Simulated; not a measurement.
# InBi: single-point calculation

The run: single-point calculation of InBi (P4/nmm, 4 atoms in the cell). Method and program: DFT r2SCAN, scalar-relativistic, plane waves, PAW, no spin polarisation.

The structure derives from an entry of the Crystallography Open Database. It belongs to a series of runs on one base structure; here: states of the whole zone by energy, transport at constant relaxation time. Figures and captions count atoms from 1; the log counts them from 0 in places.

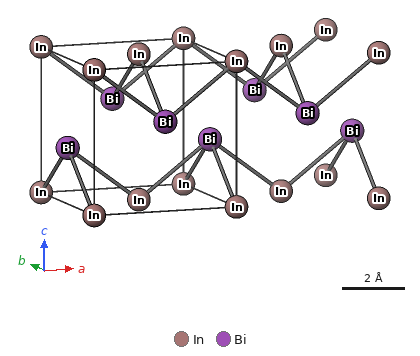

*The input geometry (ball-and-stick view of the cell of the calculation, repeated 2 × 1 × 1, seen slightly off an axis). An atom can appear more than once, as a periodic image.*

Near neighbours in the periodic cell (some may lie outside the picture): In has 4 Bi at 3.11 Å; Bi has 4 In at 3.11 Å.

## Input
```yaml
crystal:
  lattice:
    - [4.9720001843, 0.0, 0.0]
    - [0.0, 4.9720001843, 0.0]
    - [0.0, 0.0, 4.830000179]
  atoms:
    - { symbol: In, position: [0.0, 0.0, 0.0] }
    - { symbol: In, position: [0.5, 0.5, 0.0] }
    - { symbol: Bi, position: [0.0, 0.5, 0.3855] }
    - { symbol: Bi, position: [0.5, 0.0, 0.6145] }
basis:
  ecutwfc: 500
  ecutrho_ratio: 4
kpoints:
  mp_grid: { grid: [8, 8, 8] }
hamiltonian:
  xc: r2scan
scf:
  occupations: { method: gaussian, width: 0.05 }
output:
  forces: true
  stress: true
  eigenvalues: true
  states_by_energy: { minimum_broadening: 0.05 }
```

Machine: 4 threads of Arm Neoverse V1, 24 GiB of memory available, shared host.

Command:
```bash
dft run input.yaml --threads 4 --pin off --max-ram 9216MiB --backend cpu --events-out ev --progress --plain --runs-dir out
```

## The program's output
```
Engine: dft, aarch64-unknown-linux-gnu
Pseudopotentials: kind: paw
Pseudopotential: In, paw, valence charge 13, recommended cutoff 500 eV (meta_gga), In.paw
Pseudopotential: Bi, paw, valence charge 15, recommended cutoff 500 eV (meta_gga), Bi.paw
Functional definition: r2SCAN
  parameter k0 = 0.174
  parameter k1 = 0.065
  parameter a1 = 4.9479
  exchange = r2scan_x(k0 = k0, k1 = k1, a1 = a1)
  correlation = r2scan_c
Crystal: 4 atoms, lattice volume = 119.401 Å³
Basis set: ecut = 500 eV, 3037 PW (Γ), exchange–correlation on 160×160×144 points (64 copies of the dense FFT grid, shifted against one another)
Bands: 34, of which v1, the nominal top of the filled ones, is band 28 counted from 1 (27 counted from 0)
Symmetry: 16 space group operations
Space group: P4/nmm (ITA 129), of the structure as read, at distance tolerance 4.9e-5 Å
k-points: 75 of 512
Non-local potential: In, projectors of the file, l = 0: 2, l = 1: 2, l = 2: 2, l = 3: 2
Non-local potential: Bi, projectors of the file, l = 0: 2, l = 1: 2, l = 2: 2, l = 3: 2
PAW form: soft (Blöchl's): semilocal exchange-correlation on the pseudo side does not see the compensation charge
PAW frozen core: In, regenerated for the run's functional (the file was generated under x = pbe(κ = 0.804, μ = 0.2195149727645171), c = pbe(β = 0.06672455060314922))
PAW frozen core: Bi, regenerated for the run's functional (the file was generated under x = pbe(κ = 0.804, μ = 0.2195149727645171), c = pbe(β = 0.06672455060314922))
PAW one-centre angular grid: In, 590 points (default); XC on 289 of its mesh's 2783 points in the sphere
PAW one-centre angular grid: Bi, 590 points (default); XC on 160 Gauss nodes
Initial density: superposition of atomic densities (neutral atoms: chi_scale 0, normalization atom), corrected by the library's trained network
Initial wavefunctions: pseudopotential atomic-orbital guess
Functional: x = r2scan, c = r2scan; τ floored in thin density (d = 2e-4 eV/Å³)
SCF iter   1: F=—  HF=-36045.768735 eV  |F-HF|=—  |Δ(HF+E_count)|=         —  Δρ=6.56e-3  dr2=5.05e-2  dr2_τ=5.26e-3  ethr=1.77e-3  ⟨swp⟩=8.0  Hψ=11212  notcnv=0  defer=2
preconditioner: auto → Kerker (q_TF=auto, 2.405 Å⁻¹)  [metal: Δε(μ)=0.043 eV  Ē_g=18.305 eV  σ=0.050 eV  W_gap=0.46  n_scr=26 (ndim 8)  ℏωp=25.4 eV  f_vac=0.000  D(μ)=0.94/eV (n_scr^D=0)]
SCF iter   2: F=—  HF=-36045.788443 eV  |F-HF|=—  |Δ(HF+E_count)|=   1.97e-2  Δρ=3.61e-3  dr2=2.06e-2  dr2_τ=2.82e-4  ethr=9.02e-5  ⟨swp⟩=2.0  Hψ=4048  notcnv=0  defer=112
SCF iter   3: F=—  HF=-36045.788239 eV  |F-HF|=—  |Δ(HF+E_count)|=   2.04e-4  Δρ=8.00e-4  dr2=1.71e-3  dr2_τ=2.52e-5  ethr=3.68e-5  ⟨swp⟩=2.8  Hψ=4415  notcnv=0  defer=112
SCF iter   4: F=—  HF=-36045.788388 eV  |F-HF|=—  |Δ(HF+E_count)|=   1.49e-4  Δρ=2.18e-4  dr2=7.68e-5  dr2_τ=1.02e-6  ethr=3.06e-6  ⟨swp⟩=2.0  Hψ=3016  notcnv=0  defer=112
SCF iter   5: F=—  HF=-36045.788430 eV  |F-HF|=—  |Δ(HF+E_count)|=   4.22e-5  Δρ=4.45e-5  dr2=3.33e-6  dr2_τ=7.02e-8  ethr=1.37e-7  ⟨swp⟩=2.0  Hψ=3042  notcnv=0  defer=112
SCF iter   6: F=—  HF=-36045.788434 eV  |F-HF|=—  |Δ(HF+E_count)|=   3.28e-6  Δρ=1.60e-5  dr2=4.24e-7  dr2_τ=5.67e-9  ethr=5.94e-9  ⟨swp⟩=2.9  Hψ=4472  notcnv=0  defer=112
SCF iter   7: F=-36045.788434 eV  HF=-36045.788434 eV  |F-HF|=2.16e-8  |Δ(HF+E_count)|=   3.88e-7  Δρ=4.85e-6  dr2=3.74e-8  dr2_τ=4.61e-10  ethr=1.79e-10  ⟨swp⟩=10.5  Hψ=12851  notcnv=0
SCF 1 converged in 7 iterations: F = -36045.788434 eV  dr2 = 3.74e-8
  greatest PAW one-centre occupation: 0.986 electrons in one spin orbital (limit 2), on the Bi atom at site 3 (counted from 0), in its partial waves of l = 2
NSCF: frozen V_eff on 8 k-points
SCF converged after 7 iterations
Free energy (F): -36045.788434 eV
Harris-Foulkes:  -36045.788434 eV  (|F-HF|=2.16e-8)
Internal energy: -36045.786948 eV  (E = F + TS)
E sigma→0 (E₀):  -36045.787691 eV
Entropy (-TS):   -0.001486 eV (-0.372 meV/atom)
Fermi energy:    10.113592 eV
--- Per-component energies (eV) ---
  E_band       = -279.066781
  E_kinetic    = 1086.487336
  E_local      = -5187.390083  (includes V_loc(G=0)·N_el)
  E_nonlocal   = 1854.883763
  E_hartree    = 1833.625070
  E_xc         = -684.062588
  E_vxc        = -527.086528  (∫ρ·V_xc dr)
  E_paw        = -29741.823535  (= ΣΔE_a)
  E_vpaw       = -1209.960619  (= ΣTr[D̂ρ^β])
  E_aug_tail   = -0.000523  (compensation charges beyond the density's cutoff)
  E_vtau       = 36.748343  (kinetic-family band-sum trace: ∫τ·v_τ [+ j·A + Jᵃ·Aᵃ] dr)
  E_ewald      = -5211.188574
  E_core_change = 3.682186  (= ΣΔE_core)
  E_smearing   = -0.001486  (= −TS)
  E_closure    = -0.000000  (closes the sum)
  Σ components = -36045.788434   (vs F -36045.788434, Δ=0.00e0)
--- Forces (eV/Å), atoms counted from 1 ---
  atom   1  In     0.00000000     0.00000000    -0.00000000
  atom   2  In     0.00000000     0.00000000     0.00000000
  atom   3  Bi     0.00000000     0.00000000    -0.08816797
  atom   4  Bi     0.00000000     0.00000000     0.08816797
  max |Σ_I F_I| component: 0.00e0 eV/Å
--- Stress (GPa, compression-positive) ---
        0.636270       0.000000       0.000000
        0.000000       0.636270       0.000000
        0.000000       0.000000       1.813615
  P = ⅓ Tr σ = 1.0287 GPa (10.287 kbar)
--- Band table (eV; the first three rows and the last of 75) ---
  k-point 0: bands = ["-13.1917", "-13.1777", "-13.1307", "-13.1307", "-13.1276", "-13.1276", "-13.1243", "-13.1175", "-13.1034", "-13.0769", "-5.0950", "-5.0825", "-4.9856", "-4.9684", "-4.9684", "-4.8942", "-4.8942", "-4.8589", "-4.8558", "-4.7559", "-2.4754", "0.2615", "5.6074", "6.6400", "6.6400", "7.4215", "8.1965", "11.1073", "11.1309", "11.1309", "13.7200", "13.7200", "13.8707", "14.0966"]
  k-point 1: bands = ["-13.1914", "-13.1774", "-13.1306", "-13.1306", "-13.1277", "-13.1277", "-13.1244", "-13.1168", "-13.1027", "-13.0771", "-5.0946", "-5.0825", "-4.9837", "-4.9712", "-4.9712", "-4.8951", "-4.8951", "-4.8574", "-4.8558", "-4.7559", "-2.3968", "0.1838", "5.1589", "6.7625", "6.7625", "7.4786", "8.8440", "10.7728", "10.9385", "10.9385", "13.3111", "13.5186", "13.5186", "14.5464"]
  k-point 2: bands = ["-13.1908", "-13.1767", "-13.1305", "-13.1305", "-13.1282", "-13.1282", "-13.1247", "-13.1150", "-13.1008", "-13.0776", "-5.0933", "-5.0827", "-4.9795", "-4.9777", "-4.9777", "-4.8975", "-4.8975", "-4.8561", "-4.8535", "-4.7558", "-2.1745", "-0.0492", "4.4884", "7.1225", "7.1225", "7.6324", "9.5600", "10.3166", "10.3166", "10.7873", "12.3710", "13.4602", "13.4602", "15.2350"]
  k-point 74: bands = ["-13.1480", "-13.1480", "-13.1457", "-13.1457", "-13.1326", "-13.1326", "-13.1305", "-13.1305", "-13.0916", "-13.0916", "-5.0744", "-5.0744", "-5.0088", "-5.0088", "-4.9258", "-4.9258", "-4.8835", "-4.8835", "-4.8288", "-4.8288", "-0.5016", "-0.5016", "5.0576", "5.0576", "5.9467", "5.9467", "6.3791", "6.3791", "14.6523", "14.6523", "16.3327", "16.3327", "17.3265", "17.3265"]
```

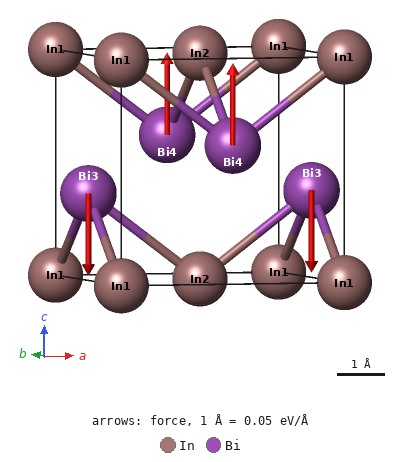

*Forces on the atoms as red arrows (ball-and-stick view of the cell of the calculation, seen at an oblique angle; atoms are numbered from 1 in the order of the input).*

The largest act on Bi3, Bi4 (0.09 eV/Å). The geometry is not a stationary point of this energy.

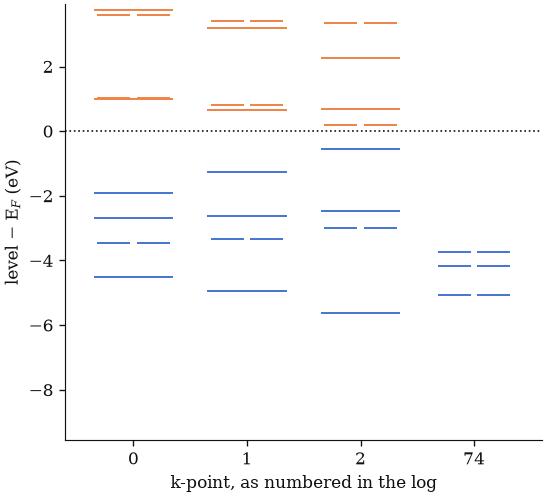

*Kohn–Sham levels near the Fermi level (dotted) at the few k-points that the log prints; levels within 0.02 eV of each other stand side by side.*

The system is metallic on the full mesh.

## Summary

```csv
quantity,value
outcome,converged
space group (tolerance 0.01 Å),P4/nmm (129)
electrons treated,56
free energy,−36045.7884 eV
Fermi energy,10.114 eV
gap on the k-point mesh,none (metallic)
pressure,1.03 GPa
largest force (length of the vector),0.088 eV/Å
wall time,3 min (CPU time 12 min)
peak memory,1.3 GiB
```

## Notes

Spin–orbit coupling is left out, which matters for Bi.
